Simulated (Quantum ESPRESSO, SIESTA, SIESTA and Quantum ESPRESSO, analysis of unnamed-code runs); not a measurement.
## V_Si in SiC (F-43m): how far do the levels depend on the basis and the program? (SIESTA and Quantum ESPRESSO)

We place the charge-transition levels of V_Si in SiC (F-43m) with atom-centred orbitals, then repeat the energies at other levels of method to see what holds. Model: a cell of 54 host atoms with 1 Si taken out.

Program: SIESTA and Quantum ESPRESSO. Level of theory: SIESTA numerical-orbital DFT, PBEsol, DZP basis, PseudoDojo 0.4.1 potentials converted to PSML; charged supercells in a uniform background, point-charge correction with alignment at far sites. Results are calculated unless marked as measured.

## 1. Set-up

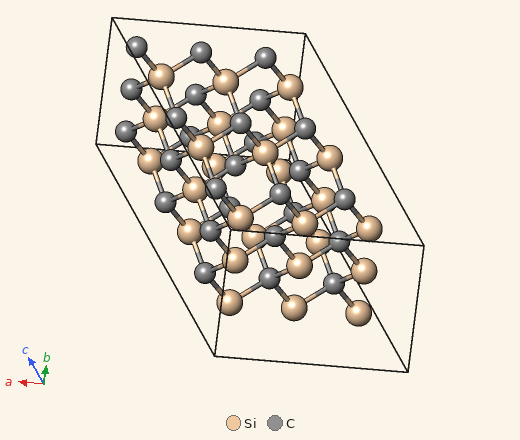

The starting structure, seen from a free direction (silicon light orange, carbon grey).

The cell holds 53 atoms: 26 Si and 27 C. Cell: a = 9.283 Å, b = 9.283 Å, c = 9.283 Å, α = 60.0°, β = 60.0°, γ = 60.0°. It derives from SiC (space group F-43m). Nearest the centre at fractional (0.333, 0.667, 0.667): C35 at 1.89 Å, C18 at 1.89 Å, C30 at 1.89 Å, C34 at 1.89 Å, Si25 at 3.09 Å, Si13 at 3.09 Å, Si21 at 3.09 Å, Si50 at 3.09 Å.

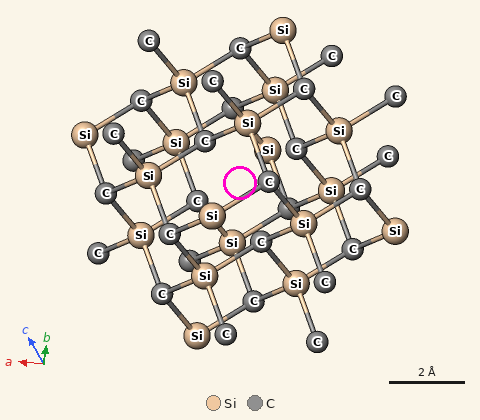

The atoms within 5 Å of the centre. A ring marks the centre wherever it is empty.

As a file:

```xyz
53
Lattice="0.0000 6.5644 6.5644 6.5644 0.0000 6.5644 6.5644 6.5644 0.0000" Properties=species:S:1:pos:R:3 pbc="T T T"
Si    0.0000    0.0000    0.0000
C     1.0941    1.0941    1.0941
Si    2.1882    2.1882    0.0000
C     3.2822    3.2822    1.0941
Si    4.3763    4.3763    0.0000
C     5.4703    5.4703    1.0941
Si    2.1882    0.0000    2.1882
C     3.2822    1.0941    3.2822
Si    4.3763    2.1882    2.1882
C     5.4703    3.2822    3.2822
Si    6.5644    4.3763    2.1882
C     7.6585    5.4703    3.2822
Si    4.3763    0.0000    4.3763
C     5.4703    1.0941    5.4703
Si    6.5644    2.1882    4.3763
C     7.6585    3.2822    5.4703
Si    8.7526    4.3763    4.3763
C     9.8466    5.4703    5.4703
Si    0.0000    2.1882    2.1882
C     1.0941    3.2822    3.2822
Si    2.1882    4.3763    2.1882
C     3.2822    5.4703    3.2822
Si    4.3763    6.5644    2.1882
C     5.4703    7.6585    3.2822
Si    2.1882    2.1882    4.3763
C     3.2822    3.2822    5.4703
Si    4.3763    4.3763    4.3763
C     5.4703    5.4703    5.4703
Si    6.5644    6.5644    4.3763
C     7.6585    7.6585    5.4703
Si    4.3763    2.1882    6.5644
C     5.4703    3.2822    7.6585
Si    6.5644    4.3763    6.5644
C     7.6585    5.4703    7.6585
C     9.8466    7.6585    7.6585
Si    0.0000    4.3763    4.3763
C     1.0941    5.4703    5.4703
Si    2.1882    6.5644    4.3763
C     3.2822    7.6585    5.4703
Si    4.3763    8.7526    4.3763
C     5.4703    9.8466    5.4703
Si    2.1882    4.3763    6.5644
C     3.2822    5.4703    7.6585
Si    4.3763    6.5644    6.5644
C     5.4703    7.6585    7.6585
Si    6.5644    8.7526    6.5644
C     7.6585    9.8466    7.6585
Si    4.3763    4.3763    8.7526
C     5.4703    5.4703    9.8466
Si    6.5644    6.5644    8.7526
C     7.6585    7.6585    9.8466
Si    8.7526    8.7526    8.7526
C     9.8466    9.8466    9.8466
```

The host's dielectric constants go in as inputs: 7.10 for the electrons alone, 10.43 with the ions, from a response run on this crystal (DFPT, PBEsol, Quantum ESPRESSO) at that run's own cell.

The cell's shortest repeat is 9.3 Å.

The primitive cell was relaxed at this level beforehand, to 20.95 Å³.

The defect-free supercell was relaxed beforehand, from displaced atoms: they ended at most 0.01 Å from the sites they started about, so the symmetric structure holds.

## 2. Band edges

Levels are counted from the valence top, which comes from the unit cell, dense mesh; the energy of the host comes from the defect-free supercell at the defects' own k-points, so that the host's part of the sampling error cancels.

Input file host.fdf:

```
SystemName                      SiC
SystemLabel                     host
NumberOfSpecies                 2
NumberOfAtoms                   2
%block ChemicalSpeciesLabel
  1   14 Si
  2    6 C
%endblock ChemicalSpeciesLabel
LatticeConstant                 1.0 Ang
%block LatticeVectors
     0.000001000     2.188136000     2.188136000
     2.188136000     0.000001000     2.188136000
     2.188136000     2.188136000     0.000001000
%endblock LatticeVectors
AtomicCoordinatesFormat         Fractional
%block AtomicCoordinatesAndAtomicSpecies
     0.000003199     0.000003199     0.000003199  1
     0.249996972     0.249996972     0.249996972  2
%endblock AtomicCoordinatesAndAtomicSpecies
%block kgrid.MonkhorstPack
   12   0   0  0.00
    0  12   0  0.00
    0   0  12  0.00
%endblock kgrid.MonkhorstPack
XC.Functional                   GGA
XC.Authors                      PBEsol
PAO.BasisSize                   DZP
PAO.EnergyShift                 0.005 Ry
Mesh.Cutoff                     300 Ry
OccupationFunction              FD
ElectronicTemperature           0.01 eV
MaxSCFIterations                150
SCF.MustConverge                true
SCF.Mixer.Method                Pulay
SCF.Mixer.Weight                0.2
SCF.Mixer.History               10
SCF.DM.Tolerance                1.0e-4
SCF.H.Tolerance                 1.0e-3 eV
WriteForces                     true
Charge.Mulliken                 end
```

Launch:

```console
$ OMP_NUM_THREADS=1 siesta host.fdf > host.out
```

The log of the run:

```text
Version         : 5.4.2

                           ***********************
                           *  WELCOME TO SIESTA  *
                           ***********************

[...]
reinit: Reading from file host.fdf

reinit: -----------------------------------------------------------------------
reinit: System Name: SiC
reinit: -----------------------------------------------------------------------
reinit: System Label: host
reinit: -----------------------------------------------------------------------

initatom: Reading input for the pseudopotentials and atomic orbitals ----------
Species number:   1 Atomic number:   14 Label: Si
Species number:   2 Atomic number:    6 Label: C

[... pseudopotential checks and orbital generation ...]

prinput: Basis input

PAO.BasisType split

%block ChemicalSpeciesLabel
    1   14 Si                      # Species index, atomic number, species label
    2    6 C                       # Species index, atomic number, species label
%endblock ChemicalSpeciesLabel

%block PAO.Basis                 # Define Basis set
# WARNING: This information might be incomplete!
[...]
(Free)E + p*V (eV/cell)     -278.7432
Target enthalpy (eV/cell)     -278.7457
[...]
siesta: Final energy (eV):
siesta:  Band Struct. =    -101.151306
siesta:       Kinetic =     156.951378
siesta:       Hartree =      31.268314
siesta:         Exch. =     -90.540145
siesta:         Corr. =     -11.300426
siesta:   Exch.-corr. =    -101.840571
siesta:  Ion-electron =    -210.155603
siesta:       Ion-ion =    -154.969201
siesta:         Total =    -278.745682
siesta:         Fermi =      -6.333765
[...]
siesta: Stress tensor (static) (eV/Ang**3):
siesta:    -0.000116   -0.000014   -0.000014
siesta:    -0.000014   -0.000116   -0.000014
siesta:    -0.000014   -0.000014   -0.000116
[...]
siesta: Cell volume =         20.953310 Ang**3
[...]
siesta: Pressure (static):
siesta:                Solid            Molecule  Units
siesta:           0.00000127          0.00000094  Ry/Bohr**3
siesta:           0.00011615          0.00008588  eV/Ang**3
siesta:           0.18609308          0.13758814  kBar
[...]
mulliken: Qtot =        8.000

Mulliken Atomic Populations:
Atom #   charge [q] valence [e]  Species
     1    -0.114310    4.114310  Si
     2     0.114310    3.885690  C
 Total     0.000000

Job completed
```

Wall time 22 s (1 MPI rank of Arm Neoverse V2, shared host); peak memory 0.2 GiB.

The gap at this level is 1.23 eV.

Test of the sampling: at one point at (¼, ¼, ¼) the host's energy lies 128 meV an atom above its value on the primitive cell's dense mesh, too far, so all defect runs take a 2×2×2 mesh.

(Part 1 of 4 ends here.)

[Logs are printed without paths, hosts, clocks, repeated set-up lines and the standing remarks that a program may print on its own settings, such as how far it seeks lower states.]

[Hosts, paths, dates, database ids (printed as entryN), source tags and the programs' standing remarks are cut or masked in the printed files.]

[For some hosts the program warned that the k-mesh of the response run may be too coarse for force constants and the static dielectric constant; such warnings are not shown here.]

[Charge tables in the logs are Mulliken or Hirshfeld populations, whose sizes and signs can differ; where basis functions stand at a vacancy, SIESTA counts their charge against the missing atom's valence.]

[In relaxation paths of CP2K, step 0 can be the structure after the first move, since the trajectory file begins there, and the last row can be the final structure solved once more.]

[This study's Quantum ESPRESSO runs used version 7.5.]
